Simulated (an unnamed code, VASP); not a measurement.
## Cross-check of CdF2 between VASP and the unnamed code

Aim: how closely do two programs agree when they are given the same cell, functional and k mesh? The cell comes out of the VASP series on this material, whose earlier steps may have relaxed, scaled or displaced it; both programs get it as it stands.

Main program and level: unnamed code; plane waves, with VASP 6.6.1 beside it; relaxation of cell and atoms at LDA.

## Step 1: Starting point

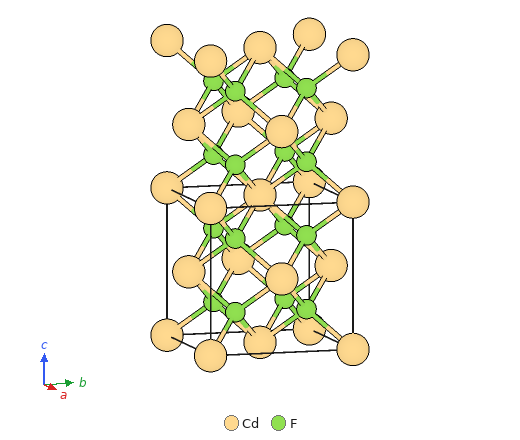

The cell as given, slightly off an axis (cadmium orange, fluorine green). 1×1×2 cells are drawn. This picture shows the conventional cell, with its axes. Some periodic images of atoms are drawn too.

Coordinates:

```cif
data_structure
_symmetry_space_group_name_H-M 'Fm-3m'
_symmetry_Int_Tables_number 225
_cell_length_a 5.3152
_cell_length_b 5.3152
_cell_length_c 5.3152
_cell_angle_alpha 90.000
_cell_angle_beta 90.000
_cell_angle_gamma 90.000
_cell_volume 150.16
loop_
_atom_site_label
_atom_site_type_symbol
_atom_site_symmetry_multiplicity
_atom_site_Wyckoff_symbol
_atom_site_fract_x
_atom_site_fract_y
_atom_site_fract_z
_atom_site_occupancy
Cd1 Cd 4 a 0.00000 0.00000 0.00000 1
F1 F 8 c 0.25000 0.25000 0.75000 1
```

## Step 2: VASP: relaxation of cell and atoms, LDA

The relaxed volume is the usual yardstick between codes: its relative difference is about their pressure difference at one cell divided by the bulk modulus.

Lines of VASP's logs that name or quote its potential files are left out.

Input file INCAR:

```
SYSTEM = CdF2
PREC = Accurate
ENCUT = 520
EDIFF = 1E-06
NELM = 100
ISMEAR = 0
SIGMA = 0.03
LREAL = .FALSE.
ALGO = Normal
GGA = CA
NBANDS = 19
LORBIT = 11
LWAVE = .FALSE.
LCHARG = .FALSE.
KPAR = 4
IBRION = 2
NSW = 50
ISIF = 3
EDIFFG = -0.006
```

Input file POSCAR:

```
CdF2
1.0
    0.0000000000      2.6575880047      2.6575880047
    2.6575880047      0.0000000000      2.6575880047
    2.6575880047      2.6575880047      0.0000000000
Cd F
1 2
Direct
    0.0000000000      0.0000000000      0.0000000000
    0.7500000000      0.7500000000      0.7500000000
    0.2500000000      0.2500000000      0.2500000000
```

Input file KPOINTS:

```
Automatic mesh
0
Gamma
8 8 8
0 0 0
```

The projector-augmented-wave data sets are Cd and F (LDA family, release 64).

Started as:

```sh
mpirun -np 4 vasp_std
```

Numbers of over 12 decimals in the logs are rounded to 6 here.

The log of the run:

```text
[banner, memory and clock lines left out]
running    4 mpi-ranks, on    1 nodes
 distrk:  each k-point on    1 cores,    4 groups
 distr:  one band on    1 cores,    1 groups

 POSCAR found type information on POSCAR CdF
 POSCAR found :  2 types and       3 ions
 LDA part: xc-table for (Slater(with rela. corr.)+CA(PZ))
 , standard interpolation
 POSCAR, INCAR and KPOINTS ok, starting setup
 FFT: planning ... GRIDC
 FFT: planning ... GRID_SOFT
 FFT: planning ... GRID
 WAVECAR not read
 entering main loop
       N       E                     dE             d eps       ncg     rms          rms(c)
DAV:   1     0.201044619039E+03    0.20104E+03   -0.15501E+04  1118   0.139E+03
DAV:   2    -0.530363148200E+01   -0.20635E+03   -0.19991E+03  1168   0.361E+02
DAV:   3    -0.142130935319E+02   -0.89095E+01   -0.88812E+01  1227   0.827E+01
DAV:   4    -0.142567256973E+02   -0.43632E-01   -0.43627E-01  1180   0.579E+00
DAV:   5    -0.142568818372E+02   -0.15614E-03   -0.15614E-03  1216   0.321E-01    0.106E+01
DAV:   6    -0.127583069745E+02    0.14986E+01   -0.37527E+00  1431   0.366E+01    0.803E+00
DAV:   7    -0.127683961058E+02   -0.10089E-01   -0.68173E-01  1120   0.800E+00    0.460E+00
DAV:   8    -0.127442228574E+02    0.24173E-01   -0.13032E-01  1171   0.340E+00    0.681E-01
DAV:   9    -0.127361896411E+02    0.80332E-02   -0.27347E-02  1366   0.221E+00    0.868E-02
DAV:  10    -0.127364578911E+02   -0.26825E-03   -0.27108E-03  1135   0.537E-01    0.667E-02
DAV:  11    -0.127364743702E+02   -0.16479E-04   -0.65414E-05  1210   0.128E-01    0.310E-02
DAV:  12    -0.127364713036E+02    0.30666E-05   -0.25150E-05  1138   0.492E-02    0.121E-02
DAV:  13    -0.127364714625E+02   -0.15885E-06   -0.18858E-06  1115   0.177E-02
   1 F= -.12736471E+02 E0= -.12736471E+02  d E =-.127365E+02
 curvature:   0.00 expect dE= 0.000E+00 dE for cont linesearch  0.000E+00
 trial: gam= 0.00000 g(F)=  0.103E-45 g(S)=  0.145E-05 ort = 0.000E+00 (trialstep = 0.100E+01)
 search vector abs. value=  0.145E-05
 reached required accuracy - stopping structural energy minimisation
```

From OUTCAR (step 2):

```text
ion  position               nearest neighbor table
   1  0.000  0.000  0.000-   2 2.30   2 2.30   2 2.30   2 2.30   3 2.30   3 2.30   3 2.30   3 2.30

  LATTYP: Found a face centered cubic cell.
 ALAT       =     5.3151760094

 Subroutine GETGRP returns: Found 48 space group operations
 (whereof 48 operations were pure point group operations)

The static configuration has the point symmetry O_h .

 Found     29 irreducible k-points:

   k-points           NKPTS =     29   k-points in BZ     NKDIM =     29   number of bands    NBANDS=     19

   dimension x,y,z NGX =    28 NGY =   28 NGZ =   28
   dimension x,y,z NGXF=    56 NGYF=   56 NGZF=   56

   ENCUT  =  520.0 eV  38.22 Ry    6.18 a.u.   6.99  6.99  6.99*2*pi/ulx,y,z

   NELECT =      26.0000    total number of electrons

 k-points in reciprocal lattice and weights: Automatic mesh
   0.00000000  0.00000000  0.00000000       0.002
   0.12500000  0.00000000  0.00000000       0.016
   0.25000000  0.00000000  0.00000000       0.016
   0.37500000  0.00000000  0.00000000       0.016
   0.50000000  0.00000000  0.00000000       0.008
   0.12500000  0.12500000  0.00000000       0.012
   0.25000000  0.12500000  0.00000000       0.047
   0.37500000  0.12500000  0.00000000       0.047
   0.50000000  0.12500000  0.00000000       0.047
[...]
-0.37500000  0.50000000  0.12500000       0.023
  -0.25000000  0.50000000  0.25000000       0.012

 average (electrostatic) potential at core
       1 -39.5274       2 -77.6468       3 -77.6468

 E-fermi :  -1.1402

 k-point     1 :       0.0000    0.0000    0.0000
  band No.  band energies     occupation
    ...
      9      -2.4513      2.00000
     10      -2.4513      2.00000
     11      -1.7586      2.00000
     12      -1.7586      2.00000
     13      -1.7586      2.00000
     14       1.6069      0.00000
     15      11.1568      0.00000
     16      11.1568      0.00000
     17      11.1568      0.00000
     18      16.1535      0.00000
    ...

 k-point     2 :       0.1250    0.0000    0.0000
  band No.  band energies     occupation
    ...
      9      -2.5486      2.00000
     10      -2.5486      2.00000
     11      -1.9051      2.00000
     12      -1.7636      2.00000
     13      -1.7636      2.00000
     14       2.2210      0.00000
     15      10.4342      0.00000
     16      11.4083      0.00000
     17      11.4083      0.00000
     18      17.2104      0.00000
    ...

 k-point     3 :       0.2500    0.0000    0.0000
  band No.  band energies     occupation
    ...
      9      -2.8426      2.00000
     10      -2.8426      2.00000
     11      -2.5012      2.00000
     12      -1.7453      2.00000
     13      -1.7453      2.00000
     14       3.5830      0.00000
     15       9.2636      0.00000
     16      12.0622      0.00000
     17      12.0622      0.00000
     18      17.4218      0.00000
    ...

  Total       -0.0054796     -0.0054796     -0.0054796     -0.0000000     -0.0000000      0.0000000
  in kB       -0.2338637     -0.2338637     -0.2338637     -0.0000000     -0.0000000      0.0000000
  external PRESSURE =      -0.2338637 kB  Pullay stress =       0.0000000 kB

  energy-cutoff  :      520.00
  volume of cell :       37.54
      direct lattice vectors                 reciprocal lattice vectors
     0.000000000  2.657588005  2.657588005    -0.188140524  0.188140524  0.188140524
     2.657588005  0.000000000  2.657588005     0.188140524 -0.188140524  0.188140524
     2.657588005  2.657588005  0.000000000     0.188140524  0.188140524 -0.188140524

 POSITION                                       TOTAL-FORCE (eV/Angst)
 -----------------------------------------------------------------------------------
      0.00000      0.00000      0.00000        -0.000000     -0.000000     -0.000000
      3.98638      3.98638      3.98638        -0.000000     -0.000000     -0.000000
      1.32879      1.32879      1.32879         0.000000      0.000000      0.000000
 -----------------------------------------------------------------------------------
    total drift:                                0.000000      0.000000      0.000000

  FREE ENERGIE OF THE ION-ELECTRON SYSTEM (eV)
  ---------------------------------------------------
  free  energy   TOTEN  =       -12.7364714625 eV

  energy  without entropy=      -12.7364714625  energy(sigma->0) =      -12.73647146

 reached required accuracy - stopping structural energy minimisation

 total charge
# of ion       s       p       d       tot
------------------------------------------
    1        0.250   0.221   9.687  10.157
    2        1.731   4.322   0.000   6.053
    3        1.731   4.322   0.000   6.053
--------------------------------------------------
tot          3.712   8.865   9.687  22.264

[... 3 further parts left out ...]
```

CONTCAR:

```
CdF2
   1.00000000000000
     0.0000000000000000    2.6575880047000000    2.6575880047000000
     2.6575880047000000    0.0000000000000000    2.6575880047000000
     2.6575880047000000    2.6575880047000000    0.0000000000000000
  Cd              F
     1     2
Direct
     0.0000000000000000    0.0000000000000000    0.0000000000000000
     0.7500000000000000    0.7500000000000000    0.7500000000000000
     0.2500000000000000    0.2500000000000000    0.2500000000000000
```

## Step 3: unnamed code: relaxation of cell and atoms, LDA

The unnamed code runs on its default PAW (the set named soft_2) files.

The same cell, functional (in two slightly different forms), mesh and smearing now go to the unnamed code, which takes its cutoff from its data sets.

Input file input.yaml:

```yaml
crystal:
  lattice:
    - [0.0, 2.6575880047, 2.6575880047]
    - [2.6575880047, 0.0, 2.6575880047]
    - [2.6575880047, 2.6575880047, 0.0]
  atoms:
    - { symbol: Cd, position: [0.0, 0.0, 0.0] }
    - { symbol: F, position: [0.75, 0.75, 0.75] }
    - { symbol: F, position: [0.25, 0.25, 0.25] }
hamiltonian:
  xc: lda
  pseudopotentials: { kind: paw }
kpoints:
  mp_grid: { grid: [8, 8, 8] }
scf:
  occupations: { method: gaussian, width: 0.03 }
relax:
  f_tol: 0.01
  max_steps: 60
  cell: { stress_tol: 0.05 }
output:
  forces: true
  stress: true
  write_density: true
  write_potential: true
  elf: true
  volumetric_format: npy
```

Started as:

```sh
dft run input.yaml --threads 4 --pin off --max-ram 9216MiB --backend cpu --events-out ev --progress --plain --runs-dir out
```

The log of the run:

```text
Engine: dft, aarch64-unknown-linux-gnu
Pseudopotentials: kind: paw
Pseudopotential: Cd, paw, valence charge 20, recommended cutoff 420 eV (normal), Cd.paw
Pseudopotential: F, paw, valence charge 7, recommended cutoff 420 eV (normal), F.paw
Functional definition: SPW92
  exchange = slater_x
  correlation = pw_c
Crystal: 3 atoms, lattice volume = 37.540 Å³
Basis set: ecut = 420 eV, 725 PW (Γ)
Bands: 21, of which v1, the nominal top of the filled ones, is band 17 counted from 1 (16 counted from 0)
Symmetry: 48 space group operations
Space group: Fm-3m (ITA 225), of the structure as read, at distance tolerance 3.3e-5 Å
k-points: 29 of 512
Non-local potential: Cd, projectors of the file, l = 0: 3, l = 1: 2, l = 2: 2, l = 3: 1
Non-local potential: F, projectors of the file, l = 0: 2, l = 1: 2, l = 2: 1
PAW form: soft (Blöchl's): semilocal exchange-correlation on the pseudo side does not see the compensation charge
PAW frozen core: Cd, regenerated for the run's functional, and the local potential with it (the file was generated under x = pbe(κ = 0.804, μ = 0.219515), c = pbe(β = 0.066725))
PAW frozen core: F, regenerated for the run's functional, and the local potential with it (the file was generated under x = pbe(κ = 0.804, μ = 0.219515), c = pbe(β = 0.066725))
PAW one-centre angular grid: Cd, 590 points (default); XC on 64 Gauss nodes
PAW one-centre angular grid: F, 110 points (default); XC on 64 Gauss nodes
Initial density: superposition of atomic densities (neutral atoms: chi_scale 0, normalization atom), corrected by the library's trained network
Initial wavefunctions: pseudopotential atomic-orbital guess
Functional: x = slater, c = lda
SCF iter   1: F=—  HF=-9706.394887 eV  |F-HF|=—  |Δ(HF+E_count)|=         —  Δρ=2.36e-2  dr2=1.48e-1  ethr=1.77e-3  ⟨swp⟩=5.7  Hψ=2485  notcnv=0
preconditioner: auto → none  [insulator: Δε(μ)=2.677 eV  Ē_g=16.354 eV  σ=0.030 eV  W_gap=1.00  n_scr=14 (ndim 8)  ℏωp=30.9 eV  f_vac=0.123  D(μ)=0.00/eV (n_scr^D=0)  ε∞_Penn≈4.6]
SCF iter   2: F=—  HF=-9706.358948 eV  |F-HF|=—  |Δ(HF+E_count)|=   3.59e-2  Δρ=1.22e-2  dr2=2.75e-2  ethr=4.34e-4  ⟨swp⟩=2.0  Hψ=1334  notcnv=0
SCF iter   3: F=—  HF=-9706.350293 eV  |F-HF|=—  |Δ(HF+E_count)|=   8.65e-3  Δρ=2.04e-3  dr2=7.34e-4  ethr=8.07e-5  ⟨swp⟩=2.0  Hψ=1097  notcnv=0
SCF iter   4: F=—  HF=-9706.350060 eV  |F-HF|=—  |Δ(HF+E_count)|=   2.33e-4  Δρ=8.57e-4  dr2=8.73e-5  ethr=2.16e-6  ⟨swp⟩=1.6  Hψ=670  notcnv=0
SCF iter   5: F=—  HF=-9706.350020 eV  |F-HF|=—  |Δ(HF+E_count)|=   3.99e-5  Δρ=2.95e-5  dr2=1.60e-7  ethr=2.57e-7  ⟨swp⟩=2.0  Hψ=986  notcnv=0
SCF iter   6: F=-9706.350020 eV  HF=-9706.350020 eV  |F-HF|=1.03e-9  |Δ(HF+E_count)|=   6.81e-9  Δρ=4.18e-6  dr2=3.35e-9  ethr=2.94e-10  ⟨swp⟩=7.0  Hψ=3133  notcnv=0
SCF 1 converged in 6 iterations: F = -9706.350020 eV  dr2 = 3.35e-9
  greatest PAW one-centre occupation: 1.000 electrons in one spin orbital (limit 2), on the Cd atom at site 0 (counted from 0), in its partial waves of l = 0
relax step   1: F+E_penalty+E_count = -9706.35002028 eV  Δ(F+E_penalty+E_count) = +0.000e0 eV  max|allowed force component| = 1.041e-17 eV/Å  Δτ_max = 0.0000 Å  P = -1.244 GPa  Ω = 37.540 Å³  (6 SCF iters, dr2 threshold 1.00e-7 eV, accepted)
[...]
relax step   2: F+E_penalty+E_count = -9706.35340022 eV  Δ(F+E_penalty+E_count) = -3.380e-3 eV  max|allowed force component| = 3.315e-17 eV/Å  Δτ_max = 0.0000 Å  P = -0.013 GPa  Ω = 37.196 Å³  energy of the carried Pulay correction = +2.020e-3 eV  (5 SCF iters, dr2 threshold 3.00e-7 eV, accepted)
[...]
relax step   3: F+E_penalty+E_count = -9706.35153542 eV  Δ(F+E_penalty+E_count) = +1.865e-3 eV  max|allowed force component| = 3.315e-17 eV/Å  Δτ_max = 0.0000 Å  P = -0.106 GPa  Ω = 37.196 Å³  stress off target by 1.06e-1 GPa  SCF on the basis re-selected at this cell (its energy is not comparable with the rows above)  (6 SCF iters)
[...]
relax step   4: F+E_penalty+E_count = -9706.35171796 eV  Δ(F+E_penalty+E_count) = -1.825e-4 eV  max|allowed force component| = 3.893e-17 eV/Å  Δτ_max = 0.0000 Å  P = -0.002 GPa  Ω = 37.166 Å³  energy of the carried Pulay correction = +1.726e-4 eV  (4 SCF iters, dr2 threshold 2.83e-8 eV, accepted)
[...]
relax step   5: F+E_penalty+E_count = -9706.35155206 eV  Δ(F+E_penalty+E_count) = +1.659e-4 eV  max|allowed force component| = 4.356e-17 eV/Å  Δτ_max = 0.0000 Å  P = -0.006 GPa  Ω = 37.166 Å³  stress off target by 6.01e-3 GPa  SCF on the basis re-selected at this cell (its energy is not comparable with the rows above)  (4 SCF iters)
basis re-selected at this cell: Δ(F+E_penalty+E_count) = +1.659e-4 eV, ΔP = -0.004 GPa vs the last step (what re-selecting the basis moved, of the pressure what is left beyond the Pulay correction that the steps carried, after the strain that the cell walked since its last selection, with what the two solves' SCF thresholds leave and, on support functions, any second-order correction that the steps lacked; it is no m [...]
SCF converged after 4 iterations
Free energy (F): -9706.351552 eV
Harris-Foulkes:  -9706.351552 eV  (|F-HF|=0.00e0)
Internal energy: -9706.351552 eV  (E = F + TS)
E sigma→0 (E₀):  -9706.351552 eV
Fermi energy:    8.305589 eV
--- Per-component energies (eV) ---
  E_band       = -467.084491
  E_kinetic    = 916.403806
  E_local      = -4133.179543  (includes V_loc(G=0)·N_el)
  E_nonlocal   = 196.203713
  E_hartree    = 1828.093641
  E_xc         = -330.418951
  E_vxc        = -421.915834  (∫ρ·V_xc dr)
  E_paw        = -4325.766230  (= ΣΔE_a)
  E_vpaw       = -680.788090  (= ΣTr[D̂ρ^β])
  E_aug_tail   = 0.004109  (compensation charges beyond the density's cutoff)
  E_ewald      = -3858.685169
  E_core_change = 0.993072  (= ΣΔE_core)
  E_smearing   = -0.000000  (= −TS)
  E_closure    = -0.000000  (closes the sum)
  Σ components = -9706.351552   (vs F -9706.351552, Δ=0.00e0)
--- Forces (eV/Å), atoms counted from 1 ---
  atom   1  Cd     0.00000000     0.00000000     0.00000000
  atom   2  F      0.00000000     0.00000000     0.00000000
  atom   3  F     -0.00000000    -0.00000000    -0.00000000
  max |Σ_I F_I| component: 1.39e-17 eV/Å
--- Stress (GPa, compression-positive) ---
       -0.006012      -0.000000      -0.000000
       -0.000000      -0.006012      -0.000000
       -0.000000      -0.000000      -0.006012
  P = ⅓ Tr σ = -0.0060 GPa (-0.060 kbar)
--- Band table (eV; the first three rows and the last of 29) ---
  k-point 0: bands = [... 13 lower, 5.6541, 6.4032, 6.4032, 6.4032, 9.8015, 19.3464, 19.3464, 19.3464]
  k-point 1: bands = [... 13 lower, 5.5608, 6.2491, 6.3943, 6.3943, 10.4158, 18.6194, 19.6029, 19.6029]
  k-point 2: bands = [... 13 lower, 5.2691, 5.6404, 6.4081, 6.4081, 11.7826, 17.4420, 20.2712, 20.2712]
  k-point 28: bands = [... 13 lower, 5.1446, 5.1446, 6.0638, 6.8092, 15.0460, 18.0051, 18.5619, 18.5619]
--- Relaxed structure (3 steps of the walk, 3 accepted, 2 SCFs on fresh bases) ---
  F+E_penalty+E_count = -9706.35155206 eV   max|allowed force component| = 4.356e-17 eV/Å   (the final SCF, on the basis selected at the relaxed cell)
  cell:  # Å, volume = 37.1661 Å³
    - [0, 2.648739, 2.648739]
    - [2.648739, 0, 2.648739]
    - [2.648739, 2.648739, 0]
  atoms:
    - { symbol: Cd, position: [0, 0, 0] }
    - { symbol: F, position: [0.750000, 0.750000, 0.750000] }
    - { symbol: F, position: [0.250000, 0.250000, 0.250000] }
```

The job ended after 1.8 s (4 threads of Arm Neoverse V2, shared host; peak memory 0.32 GiB).

## Step 4: Differences

Known differences besides the PAW data sets themselves: the two LDA forms differ slightly; both relaxations stop at a tolerance, which leaves soft axes loose, and VASP keeps its plane-wave basis; the data sets hold 34 valence electrons in the unnamed code (default PAW (the set named soft_2) files) and 26 in VASP; the cutoff is 420 eV in the unnamed code and 520 eV in VASP; the unnamed code makes its cores anew for this functional, VASP keeps those of its LDA data sets; the unnamed code adds a Pulay correction to the stress that steers its cell, VASP none. Total energies have different zeros and are not compared.

Compared:

```
                                         quantity  unnamed  VASP  difference
                                      volume (Å³)   37.17  37.54     -1.00 %
edge a after relaxation, in the typed setting (Å)   3.746  3.758     -0.33 %
```

The walks stopped with -0.01 GPa left in the unnamed code and -0.02 GPa in VASP; each walk ends within a tolerance, so the volume difference is uncertain by about these residues over the bulk modulus, most in soft cells.

## Step 5: Summary of results

```yaml
difference_in_volume_relaxation_of_cell_and_atoms_lda: -1.00 %
```

What this shows: The difference in volume is -1.00 % (relaxation of cell and atoms, LDA), within the 1.2 % picked in this series as the mark of a large difference, as far as the stopping tolerances let one tell. Differences of this kind measure data sets and numerical settings, not the functional's error against experiment.

[Lines on the potential files, build, host, timing and source positions are cut from VASP's logs without a mark.]

[Logs are printed without paths, hosts, clocks, repeated set-up lines and the standing remarks that a program may print on its own settings, such as how far it seeks lower states.]

[Hosts, paths, dates, database ids (printed as entryN), source tags and the programs' standing remarks are cut or masked in the printed files.]
